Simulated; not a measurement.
## Single-point calculation of BaS$_{2}$

BaS$_{2}$ (C2/c, 6 atoms in the cell), computed with DFT, PBE, plane waves, PAW, no spin polarisation.

The structure derives from an entry of the Crystallography Open Database. Some settings of this run were made unusual or wrong on purpose. Figures and captions count atoms from 1; the log counts them from 0 in places.

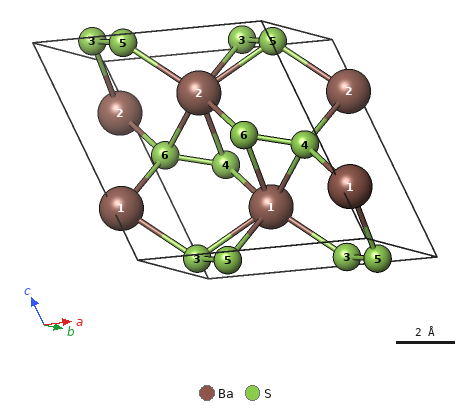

The structure as given in the input (ball-and-stick view of the cell 2 times as large as that of the calculation, set on its symmetry axes, seen at an oblique angle; atoms are numbered from 1 in the order of the input). An atom can appear more than once, as a periodic image.

**Input**
```yaml
crystal:
  lattice:
    - [4.612952018946, -2.37208336402, 0.002547609738552]
    - [4.612952018946, 2.37208336402, 0.002547609738552]
    - [-4.235224623698, 3.809054078367e-18, 7.959547102685]
  atoms:
    - { symbol: Ba, position: [0.8596622336305, 0.1403377663695, 0.25] }
    - { symbol: Ba, position: [0.1403377663695, 0.8596622336305, 0.75] }
    - { symbol: S, position: [0.8039709486793, 0.5163551093048, 0.02173922503334] }
    - { symbol: S, position: [0.4836448906952, 0.1960290513207, 0.4782607749667] }
    - { symbol: S, position: [0.1960290513207, 0.4836448906952, 0.9782607749667] }
    - { symbol: S, position: [0.5163551093048, 0.8039709486793, 0.5217392250333] }
basis:
  ecutwfc: 420
  ecutrho_ratio: 4
kpoints:
  mp_grid: { grid: [6, 6, 4] }
hamiltonian:
  xc: pbe
scf:
  occupations: { method: gaussian, width: 5.0 }
  max_iter: 75
output:
  forces: true
  stress: true
```

Hardware: 4 threads of Arm Neoverse V1, 24 GiB of memory available, shared host.

Run as:
```bash
dft run input.yaml --threads 4 --pin off --max-ram 8192MiB --backend cpu --events-out ev --progress --plain --runs-dir out
```

**What the program printed**
```
band count auto-derived: 73 (N_el = 44.0; filled up to band 22; 28 by the electrons, moments and atoms)
Engine: dft, aarch64-unknown-linux-gnu
Pseudopotentials: kind: paw
Pseudopotential: Ba, paw, valence charge 10, recommended cutoff 420 eV (normal), Ba.paw
Pseudopotential: S, paw, valence charge 6, recommended cutoff 420 eV (normal), S.paw
Functional definition: PBE
  parameter kappa = 0.804
  parameter beta = 0.06672455060314922
  exchange = pbe_x(kappa = kappa, mu = beta*pi^2/3)
  correlation = pbe_c(beta = beta)
Crystal: 6 atoms, lattice volume = 174.243 Å³
Basis set: ecut = 420 eV, 3401 PW (Γ), exchange–correlation on 72×72×128 points (8 copies of the dense FFT grid, shifted against one another)
Bands: 73, of which v1, the nominal top of the filled ones, is band 22 counted from 1 (21 counted from 0)
Symmetry: 4 space group operations
Space group: C2/c (ITA 15), of the structure as read, at distance tolerance 5.6e-5 Å
k-points: 47 of 144
Non-local potential: Ba, projectors of the file, l = 0: 3, l = 1: 2, l = 2: 2, l = 3: 2
Non-local potential: S, projectors of the file, l = 0: 2, l = 1: 2, l = 2: 2
PAW form: soft (Blöchl's): semilocal exchange-correlation on the pseudo side does not see the compensation charge
PAW one-centre angular grid: Ba, 194 points (default); XC on 64 Gauss nodes
PAW one-centre angular grid: S, 110 points (default); XC on 64 Gauss nodes
Initial density: superposition of atomic densities (neutral atoms: chi_scale 0, normalization atom), corrected by the library's trained network
Initial wavefunctions: pseudopotential atomic-orbital guess
Functional: x = pbe(κ = 0.804, μ = 0.2195149727645171), c = pbe(β = 0.06672455060314922)
SCF iter   1: F=—  HF=-15532.796939 eV  |F-HF|=—  |Δ(HF+E_count)|=         —  Δρ=3.43e-2  dr2=4.51e0  ethr=1.77e-3  ⟨swp⟩=12.5  Hψ=24402  notcnv=0
preconditioner: auto → Kerker (q_TF=auto, 2.169 Å⁻¹)  [metal: Δε(μ)=1.527 eV  Ē_g=16.629 eV  σ=5.000 eV  W_gap=0.17  n_scr=30 (ndim 8)  ℏωp=17.8 eV  f_vac=0.007  D(μ)=3.42/eV (n_scr^D=22)]
SCF iter   2: F=—  HF=-15531.809121 eV  |F-HF|=—  |Δ(HF+E_count)|=   9.88e-1  Δρ=1.65e-2  dr2=8.51e-1  ethr=1.77e-3  ⟨swp⟩=2.0  Hψ=7066  notcnv=0
SCF iter   3: F=—  HF=-15531.637955 eV  |F-HF|=—  |Δ(HF+E_count)|=   1.71e-1  Δρ=5.16e-3  dr2=7.44e-2  ethr=1.77e-3  ⟨swp⟩=1.0  Hψ=3431  notcnv=0
SCF iter   4: F=—  HF=-15531.645620 eV  |F-HF|=—  |Δ(HF+E_count)|=   7.67e-3  Δρ=1.32e-3  dr2=2.94e-3  ethr=1.69e-4  ⟨swp⟩=2.0  Hψ=4425  notcnv=0
SCF iter   5: F=—  HF=-15531.649029 eV  |F-HF|=—  |Δ(HF+E_count)|=   3.41e-3  Δρ=2.79e-4  dr2=2.41e-4  ethr=6.69e-6  ⟨swp⟩=2.9  Hψ=6950  notcnv=0
SCF iter   6: F=—  HF=-15531.649250 eV  |F-HF|=—  |Δ(HF+E_count)|=   2.21e-4  Δρ=9.46e-5  dr2=3.28e-5  ethr=5.48e-7  ⟨swp⟩=2.8  Hψ=6636  notcnv=0
SCF iter   7: F=—  HF=-15531.649336 eV  |F-HF|=—  |Δ(HF+E_count)|=   8.59e-5  Δρ=1.98e-5  dr2=9.46e-7  ethr=7.46e-8  ⟨swp⟩=3.0  Hψ=7048  notcnv=0
SCF iter   8: F=-15531.649336 eV  HF=-15531.649336 eV  |F-HF|=4.80e-8  |Δ(HF+E_count)|=   8.42e-7  Δρ=4.76e-6  dr2=6.63e-8  ethr=3.96e-10  ⟨swp⟩=4.0  Hψ=8328  notcnv=0
SCF 1 converged in 8 iterations: F = -15531.649336 eV  dr2 = 6.63e-8
  greatest PAW one-centre occupation: 0.951 electrons in one spin orbital (limit 2), on the Ba atom at site 1 (counted from 0), in its partial waves of l = 0
```

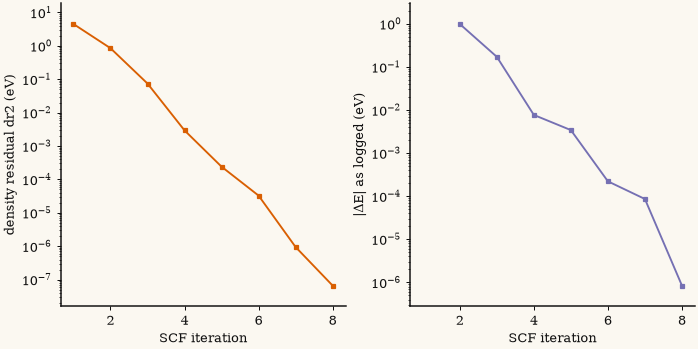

Convergence of the self-consistent field: density residual dr2 and size of the energy change against the SCF iteration. The residual falls at every step.

```
SCF converged after 8 iterations
Free energy (F): -15531.649336 eV
Harris-Foulkes:  -15531.649336 eV  (|F-HF|=4.80e-8)
Internal energy: -15493.215528 eV  (E = F + TS)
E sigma→0 (E₀):  -15512.432432 eV
Entropy (-TS):   -38.433808 eV (-6405.635 meV/atom)
Fermi energy:    6.551828 eV
--- Per-component energies (eV) ---
  E_band       = -106.548804
  E_kinetic    = 780.280955
  E_local      = -1116.430922  (includes V_loc(G=0)·N_el)
  E_nonlocal   = 232.981638
  E_hartree    = 353.529810
  E_xc         = -721.920241
  E_vxc        = -617.815724  (∫ρ·V_xc dr)
  E_paw        = -12854.518791  (= ΣΔE_a)
  E_vpaw       = -92.626323  (= ΣTr[D̂ρ^β])
  E_aug_tail   = 0.000002  (compensation charges beyond the density's cutoff)
  E_ewald      = -2167.137980
  E_smearing   = -38.433808  (= −TS)
  E_closure    = 0.000000  (closes the sum)
  Σ components = -15531.649336   (vs F -15531.649336, Δ=0.00e0)
--- Forces (eV/Å), atoms counted from 1 ---
  atom   1  Ba    -0.00000000     0.21800288    -0.00000000
  atom   2  Ba     0.00000000    -0.21800288     0.00000000
  atom   3  S     -1.89574423     0.99643653     0.37192646
  atom   4  S      1.89574423     0.99643653    -0.37192646
  atom   5  S      1.89574423    -0.99643653    -0.37192646
  atom   6  S     -1.89574423    -0.99643653     0.37192646
  max |Σ_I F_I| component: 2.22e-16 eV/Å
--- Stress (GPa, compression-positive) ---
       15.259578      -0.000000      -0.266518
       -0.000000      10.250954      -0.000000
       -0.266518      -0.000000       8.967978
  P = ⅓ Tr σ = 11.4928 GPa (114.928 kbar)
```

**What the run reported**

| quantity | value |
| --- | --- |
| outcome | converged |
| space group (tolerance 0.01 Å) | C2/c (15) |
| electrons treated | 44 |
| free energy | −15531.6493 eV |
| Fermi energy | 6.552 eV |
| pressure | 11.49 GPa |
| largest force (length of the vector) | 2.174 eV/Å |
| wall time | 9.3 s (CPU time 36 s) |
| peak memory | 0.83 GiB |

**What went wrong**

A setting was made wrong on purpose: a smearing of electronvolts (`scf.occupations`). So wide a smearing fills empty bands and washes out gaps and moments. The run converged all the same; its numbers are those of the faulty input and shouldn't be used.
